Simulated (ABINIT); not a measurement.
**Elastic calculation, with input and output: TiO (part 1 of 3)**

TiO (P-6m2, 2 atoms in the cell), computed with Kohn-Sham DFT of a periodic cell, LDA, PseudoDojo NC SR LDA v0.4.1 standard, no spin polarisation (ABINIT 10.8.3).

The structure derives from an entry of the Crystallography Open Database.

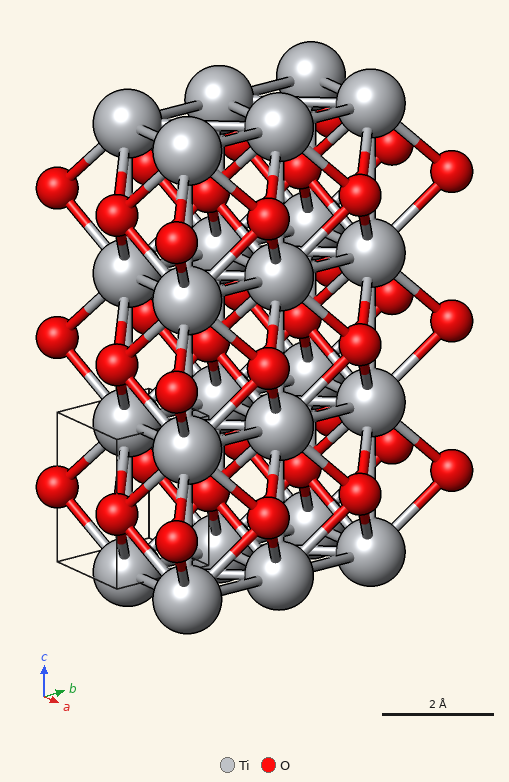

*The input geometry (ball-and-stick view of the cell of the calculation, repeated 2 × 3 × 3, seen slightly off an axis). An atom can appear more than once, as a periodic image.*

## Input
```
# Datasets
ndtset 2

# Pseudopotentials
pp_dirpath "./"
pseudos "Ti.upf, O.upf"

# Structure
acell 5.2220915094 5.2220915139 5.2177955005
rprim
     1.0000000000     0.0000000000     0.0000000000
    -0.4999999996     0.8660254040     0.0000000000
     0.0000000000     0.0000000000     1.0000000000
ntypat 2
znucl 22 8
natom 2
typat 1 2
chkprim 0
chksymtnons 0
tolsym 1.0e-6
xred
            2/3            1/3            0.0
            0.0            0.0            1/2

# Plane-wave basis
ecut 1142.878222 eV
ecutsm 0.5

# k points
ngkpt 8 8 6
nshiftk 1
shiftk 0.0 0.0 0.5

# Exchange and correlation
ixc 7

# Bands and occupations
nband 17
occopt 3
tsmear 0.05 eV

# SCF cycle
nstep 80

# Output
prteig 0
prtebands 0
prtwf 0
prtden 0
prtpot 0

# Dataset 1: ground state
kptopt1 1
tolvrs1 1.0e-15
prtwf1 1
tolwfr1 1.0e-14
nbdbuf1 4
nline1 6

# Dataset 2: response at q = 0 to atomic displacements, strain
rfphon2 1
rfstrs2 3
rfatpol2 1 2
rfdir2 1 1 1
getwfk2 1
kptopt2 2
nqpt2 1
qpt2 0.0 0.0 0.0
tolvrs2 1.0e-9
```

## File mrgddb.in
```
merged_DDB
TiO
2
runo_DS1_DDB
runo_DS2_DDB
```

## File anaddb.abi
```
ddb_filepath "merged_DDB"
output_file "anaddb.abo"
outdata_prefix "ana"
asr 2
chneut 0
dipdip 0
dieflag 0
enunit 0
elaflag 5
instrflag 1
eivec 1
nph1l 1
qph1l 0.0 0.0 0.0 1.0
```

Machine: 4 threads of Intel Xeon (Granite Rapids), 32 GiB of memory available, shared host.

Command:
```bash
mpirun --bind-to none -np 4 abinit run.abi > log 2>&1
mrgddb < mrgddb.in > mrgddb.log 2>&1
anaddb anaddb.abi > anaddb.log 2>&1
```

## Log
```
.Version 10.8.3 of ABINIT
 DATASET    1 : space group P-6 m 2 (#187); Bravais hP (primitive hexag.)
================================================================================
 Values of the parameters that define the memory need for DATASET  1.
     intxc =       0    ionmov =       0      iscf =       7    lmnmax =       6
     lnmax =       6     mgfft =      32  mpssoang =       3    mqgrid =    3001
     natom =       2  nloc_mem =       1    nspden =       1   nspinor =       1
    nsppol =       1      nsym =      12    n1xccc =    2501    ntypat =       2
    occopt =       3   xclevel =       1
       mpw =        1617          nfft =       32768          nkpt =          30
================================================================================
================================================================================

 DATASET    2 : space group P-6 m 2 (#187); Bravais hP (primitive hexag.)
================================================================================
 Values of the parameters that define the memory need for DATASET  2 (RF).
     intxc =       0      iscf =       7    lmnmax =       6     lnmax =       6
     mgfft =      32  mpssoang =       3    mqgrid =    3001     natom =       2
  nloc_mem =       1    nspden =       1   nspinor =       1    nsppol =       1
      nsym =      12    n1xccc =    2501    ntypat =       2    occopt =       3
   xclevel =       1
      nfft =       32768          nkpt =         192
================================================================================
================================================================================

--------------------------------------------------------------------------------
------------- Echo of variables that govern the present computation ------------
--------------------------------------------------------------------------------
 -outvars: echo values of preprocessed input variables --------
            acell      5.2220915094E+00  5.2220915139E+00  5.2177955005E+00 Bohr
              amu      4.78800000E+01  1.59994000E+01
          chkprim           0
      chksymtnons           0
             ecut      4.20000000E+01 Hartree
           ecutsm      5.00000000E-01 Hartree
           getwfk1          0
           getwfk2          1
              ixc           7
           jdtset        1    2
                       outvar_i_n : Printing only first  50 k-points.
           kptopt1          1
           kptopt2          2
         kptrlatt        8    0    0      0    8    0      0    0    6
          kptrlen      3.13067730E+01
            natom           2
            nband1         17
            nband2         17
           nbdbuf1          4
           nbdbuf2          2
           ndtset           2
            ngfft          32      32      32
             nkpt1         30
             nkpt2        192
            nline1          6
            nline2          4
             nqpt1          0
             nqpt2          1
            nstep          80
             nsym          12
           ntypat           2
                       prtocc : prtvol=0, do not print more k-points.
           occopt           3
        optdriver1          0
        optdriver2          1
           prtden           0
        prtebands           0
           prteig           0
            prtwf1          1
            prtwf2          0
           rfphon1          0
           rfphon2          1
           rfstrs1          0
           rfstrs2          3
            rprim      1.0000000000E+00  0.0000000000E+00  0.0000000000E+00
                      -4.9999999960E-01  8.6602540400E-01  0.0000000000E+00
                       0.0000000000E+00  0.0000000000E+00  1.0000000000E+00
           shiftk      0.00000000E+00  0.00000000E+00  5.00000000E-01
          spgroup         187
           tolsym      1.00000000E-06
           tolvrs1     1.00000000E-15
           tolvrs2     1.00000000E-09
           tolwfr1     1.00000000E-14
           tolwfr2     0.00000000E+00
           tsmear      1.83746611E-03 Hartree
            typat      1  2
                       outvars : Printing only first  50 k-points.
           xangst      1.3817059090E+00  7.9772827943E-01  0.0000000000E+00
                       0.0000000000E+00  0.0000000000E+00  1.3805692341E+00
            xcart      2.6110457546E+00  1.5074879710E+00  0.0000000000E+00
                       0.0000000000E+00  0.0000000000E+00  2.6088977503E+00
             xred      6.6666666667E-01  3.3333333333E-01  0.0000000000E+00
                       0.0000000000E+00  0.0000000000E+00  5.0000000000E-01
            znucl       22.00000    8.00000

================================================================================

 chkinp: Checking input parameters for consistency, jdtset=   1.

 chkinp: Checking input parameters for consistency, jdtset=   2.

================================================================================
== DATASET  1 ==================================================================

--- !DatasetInfo
iteration_state: {dtset: 1, }
dimensions: {natom: 2, nkpt: 30, mband: 17, nsppol: 1, nspinor: 1, nspden: 1, mpw: 1617, }
cutoff_energies: {ecut:  42.0, pawecutdg:  -1.0, }
electrons: {nelect:   1.80000000E+01, charge:   0.00000000E+00, occopt:   3.00000000E+00, tsmear:   1.83746611E-03, }
meta: {optdriver: 0, ionmov: 0, optcell: 0, iscf: 7, paral_kgb: 0, }
...

 Exchange-correlation functional for the present dataset will be:
  LDA: Perdew-Wang 92 LSD fit to Ceperley-Alder data - ixc=7
  J.P.Perdew and Y.Wang, PRB 45, 13244 (1992)

 Real(R)+Recip(G) space primitive vectors, cartesian coordinates (Bohr,Bohr^-1):
 R(1)=  5.2220915  0.0000000  0.0000000  G(1)=  0.1914942  0.1105592  0.0000000
 R(2)= -2.6110458  4.5224639  0.0000000  G(2)=  0.0000000  0.2211184  0.0000000
 R(3)=  0.0000000  0.0000000  5.2177955  G(3)=  0.0000000  0.0000000  0.1916518
 Unit cell volume ucvol=  1.2322722E+02 bohr^3
 Angles (23,13,12)=  9.00000000E+01  9.00000000E+01  1.20000000E+02 degrees

 getcut: wavevector=  0.0000  0.0000  0.0000  ngfft=  32  32  32
         ecut(hartree)=     42.000   => boxcut(ratio)=   2.10047

--- Pseudopotential description ------------------------------------------------
- pspini: atom type   1  psp file is ./Ti.upf
  22.00000  12.00000  180309                  znucl, zion, pspdat
12 -1012 2 -1 1568                            pspcod,pspxc,lmax,lloc,mmax
     nproj     2     2     2

- pspini: atom type   2  psp file is ./O.upf
   8.00000   6.00000  201201                  znucl, zion, pspdat
12 -1012 2 -1 926                             pspcod,pspxc,lmax,lloc,mmax
     nproj     2     2     1

   3.80145923E+02                                ecore*ucvol(ha*bohr**3)
--------------------------------------------------------------------------------

================================================================================

--- !BeginCycle
iteration_state: {dtset: 1, }
solver: {iscf: 7, nstep: 80, nline: 6, wfoptalg: 0, }
tolerances: {tolwfr: 1.00E-14, tolvrs: 1.00E-15, }
...

     iter   Etot(hartree)      deltaE(h)  residm     vres2
 ETOT  1  -75.860478923919    -7.586E+01 8.090E-02 3.227E+02
 ETOT  2  -75.655496160652     2.050E-01 7.347E-05 1.204E+03
 ETOT  3  -75.972482227488    -3.170E-01 6.373E-03 8.294E+00
 ETOT  4  -75.974283872738    -1.802E-03 1.933E-05 6.960E-01
 ETOT  5  -75.974386926173    -1.031E-04 1.576E-06 1.642E-01
 ETOT  6  -75.974424313768    -3.739E-05 7.206E-07 1.488E-03
 ETOT  7  -75.974424711987    -3.982E-07 8.342E-09 1.685E-04
 ETOT  8  -75.974424749492    -3.750E-08 7.551E-10 1.428E-06
 ETOT  9  -75.974424749753    -2.614E-10 8.238E-12 6.639E-09
 ETOT 10  -75.974424749755    -1.990E-12 7.103E-14 2.418E-10
 ETOT 11  -75.974424749754     5.258E-13 9.552E-15 2.852E-12
 ETOT 12  -75.974424749755    -4.547E-13 8.884E-15 3.056E-13
 ETOT 13  -75.974424749755     1.990E-13 8.902E-15 2.510E-15
 ETOT 14  -75.974424749755    -8.527E-14 8.906E-15 3.307E-17

 At SCF step   14  max residual=  8.91E-15 < tolwfr=  1.00E-14 AND vres2   =  3.31E-17 < tolvrs=  1.00E-15 =>converged.

 Cartesian components of stress tensor (hartree/bohr^3)
  sigma(1 1)=  3.44957000E-06  sigma(3 2)=  0.00000000E+00
  sigma(2 2)=  3.44951438E-06  sigma(3 1)=  0.00000000E+00
  sigma(3 3)= -4.71958819E-06  sigma(2 1)=  8.92251265E-13

--- !ResultsGS
iteration_state: {dtset: 1, }
comment   : Summary of ground state results
lattice_vectors:
- [  5.2220915,   0.0000000,   0.0000000, ]
- [ -2.6110458,   4.5224639,   0.0000000, ]
- [  0.0000000,   0.0000000,   5.2177955, ]
lattice_lengths: [   5.22209,    5.22209,    5.21780, ]
lattice_angles: [ 90.000,  90.000, 120.000, ] # degrees, (23, 13, 12)
lattice_volume:   1.2322722E+02
convergence: {deltae: -8.527E-14, res2:  3.307E-17, residm:  8.906E-15, diffor: null, }
etotal    :  -7.59744247E+01
entropy   :   0.00000000E+00
fermie    :   4.86016631E-01
cartesian_stress_tensor: # hartree/bohr^3
- [  3.44957000E-06,   8.92251265E-13,   0.00000000E+00, ]
- [  8.92251265E-13,   3.44951438E-06,   0.00000000E+00, ]
- [  0.00000000E+00,   0.00000000E+00,  -4.71958819E-06, ]
pressure_GPa:  -2.1374E-02
xred      :
- [  6.6667E-01,   3.3333E-01,   0.0000E+00, Ti]
- [  0.0000E+00,   0.0000E+00,   5.0000E-01,  O]
cartesian_forces: # hartree/bohr
- [ -0.00000000E+00,  -0.00000000E+00,  -0.00000000E+00, ]
- [ -0.00000000E+00,  -0.00000000E+00,  -0.00000000E+00, ]
force_length_stats: {min:   0.00000000E+00, max:   0.00000000E+00, mean:   0.00000000E+00, }
...

 Integrated electronic density in atomic spheres:
 ------------------------------------------------
 Atom  Sphere_radius  Integrated_density
    1        2.00000          9.66607948
    2        2.00000          6.34442345
================================================================================

 ----iterations are completed or convergence reached----

 Mean square residual over all n,k,spin=   19.026E-16; max=  89.060E-16
 reduced coordinates (array xred) for    2 atoms
       0.666666666667      0.333333333333      0.000000000000
       0.000000000000      0.000000000000      0.500000000000
 rms dE/dt=  0.0000E+00; max dE/dt=  0.0000E+00; dE/dt below (all hartree)
    1       0.000000000000      0.000000000000      0.000000000000
    2       0.000000000000      0.000000000000      0.000000000000

 cartesian coordinates (angstrom) at end:
    1      1.38170590904647     0.79772827943127     0.00000000000000
    2      0.00000000000000     0.00000000000000     1.38056923407181

 cartesian forces (hartree/bohr) at end:
    1     -0.00000000000000    -0.00000000000000    -0.00000000000000
    2     -0.00000000000000    -0.00000000000000    -0.00000000000000
 frms,max,avg= 0.0000000E+00 0.0000000E+00   0.000E+00  0.000E+00  0.000E+00 h/b

 cartesian forces (eV/Angstrom) at end:
    1     -0.00000000000000    -0.00000000000000    -0.00000000000000
    2     -0.00000000000000    -0.00000000000000    -0.00000000000000
 frms,max,avg= 0.0000000E+00 0.0000000E+00   0.000E+00  0.000E+00  0.000E+00 e/A
 length scales=  5.222091509400  5.222091513900  5.217795500500 bohr
              =  2.763411818150  2.763411820531  2.761138468144 angstroms
 Fermi (or HOMO) energy (hartree) =   0.48602   Average Vxc (hartree)=  -0.50526
 Eigenvalues (hartree) for nkpt=  30  k points:
 kpt#   1, nband= 17, wtk=  0.00521, kpt=  0.0000  0.0000  0.0833 (reduced coord)
  -1.61364   -0.75063   -0.73377   -0.73377   -0.31947    0.26224    0.26728    0.26728
   0.38539    0.53796    0.53796    0.56988    0.57660    0.57660    1.02405    1.13929
   1.13929
      occupation numbers for kpt#   1
   2.00000    2.00000    2.00000    2.00000    2.00000    2.00000    2.00000    2.00000
   2.00000    0.00000    0.00000    0.00000    0.00000    0.00000    0.00000    0.00000
   0.00000
 prteigrs : prtvol=0 or 1, do not print more k-points.

--- !EnergyTerms
iteration_state     : {dtset: 1, }
comment             : Components of total free energy in Hartree
kinetic             :  3.48955735443560E+01
hartree             :  1.25434139810762E+01
xc                  : -1.28936714634435E+01
Ewald energy        : -6.20351325795093E+01
psp_core            :  3.08491850305719E+00
local_psp           : -4.91571092171230E+01
non_local_psp       : -2.41238962670782E+00
internal            : -7.59743968582942E+01
'-kT*entropy'       : -2.78914604936046E-05
total_energy        : -7.59744247497547E+01
total_energy_eV     : -2.06736941668179E+03
band_energy         : -6.11365386285677E+00
...

 Cartesian components of stress tensor (hartree/bohr^3)
  sigma(1 1)=  3.44957000E-06  sigma(3 2)=  0.00000000E+00
  sigma(2 2)=  3.44951438E-06  sigma(3 1)=  0.00000000E+00
  sigma(3 3)= -4.71958819E-06  sigma(2 1)=  8.92251265E-13

-Cartesian components of stress tensor (GPa)         [Pressure= -2.1374E-02 GPa]
- sigma(1 1)=  1.01489853E-01  sigma(3 2)=  0.00000000E+00
- sigma(2 2)=  1.01488217E-01  sigma(3 1)=  0.00000000E+00
- sigma(3 3)= -1.38855079E-01  sigma(2 1)=  2.62509385E-08

================================================================================
== DATASET  2 ==================================================================

--- !DatasetInfo
iteration_state: {dtset: 2, }
dimensions: {natom: 2, nkpt: 192, mband: 17, nsppol: 1, nspinor: 1, nspden: 1, mpw: 1617, }
cutoff_energies: {ecut:  42.0, pawecutdg:  -1.0, }
electrons: {nelect:   1.80000000E+01, charge:   0.00000000E+00, occopt:   3.00000000E+00, tsmear:   1.83746611E-03, }
meta: {optdriver: 1, rfphon: 1, rfstrs: 3, }
...

 mkfilename : getwfk/=0, take file _WFK from output of DATASET   1.

 Exchange-correlation functional for the present dataset will be:
  LDA: Perdew-Wang 92 LSD fit to Ceperley-Alder data - ixc=7
  J.P.Perdew and Y.Wang, PRB 45, 13244 (1992)

 Real(R)+Recip(G) space primitive vectors, cartesian coordinates (Bohr,Bohr^-1):
 R(1)=  5.2220915  0.0000000  0.0000000  G(1)=  0.1914942  0.1105592  0.0000000
 R(2)= -2.6110458  4.5224639  0.0000000  G(2)=  0.0000000  0.2211184  0.0000000
 R(3)=  0.0000000  0.0000000  5.2177955  G(3)=  0.0000000  0.0000000  0.1916518
 Unit cell volume ucvol=  1.2322722E+02 bohr^3
 Angles (23,13,12)=  9.00000000E+01  9.00000000E+01  1.20000000E+02 degrees
 setup1 : take into account q-point for computing boxcut.

 getcut: wavevector=  0.0000  0.0000  0.0000  ngfft=  32  32  32
         ecut(hartree)=     42.000   => boxcut(ratio)=   2.10047
--------------------------------------------------------------------------------

 symkchk : k-point set has full space-group symmetry.

 ==>  initialize data related to q vector <==

 The list of irreducible perturbations for this q vector is:
    1)    idir= 1    ipert=   1
    2)    idir= 3    ipert=   1
    3)    idir= 1    ipert=   2
    4)    idir= 3    ipert=   2
    5)    idir= 1    ipert=   5
    6)    idir= 2    ipert=   5
    7)    idir= 3    ipert=   5
    8)    idir= 1    ipert=   6
    9)    idir= 2    ipert=   6
   10)    idir= 3    ipert=   6

================================================================================

 The perturbation idir=   2  ipert=   1 is
 symmetric of a previously calculated perturbation.
 So, its SCF calculation is not needed.

 The perturbation idir=   2  ipert=   2 is
 symmetric of a previously calculated perturbation.
 So, its SCF calculation is not needed.

--------------------------------------------------------------------------------
 Perturbation wavevector (in red.coord.)   0.000000  0.000000  0.000000
 Perturbation : displacement of atom   1   along direction   1
 Found     2 symmetries that leave the perturbation invariant.
 symkpt : the number of k-points, thanks to the symmetries,
 is reduced to   102 .

--------------------------------------------------------------------------------

--------------------------------------------------------------------------------

 dfpt_looppert : total number of electrons, from k and k+q
  fully or partially occupied states are    1.800000E+01 and    1.800000E+01.
 Initialisation of the first-order wave-functions :
  ireadwf=   0

--- !BeginCycle
iteration_state: {dtset: 2, }
solver: {iscf: 7, nstep: 80, nline: 4, wfoptalg: 0, }
tolerances: {tolvrs: 1.00E-09, }
...
```

The LDA elastic-constant run behind this (2 atoms in its input) took 1.7 min (wall time) on 4 MPI ranks of Intel Xeon 6975P-C (Granite Rapids). The machine was shared with other jobs, which can slow a run.
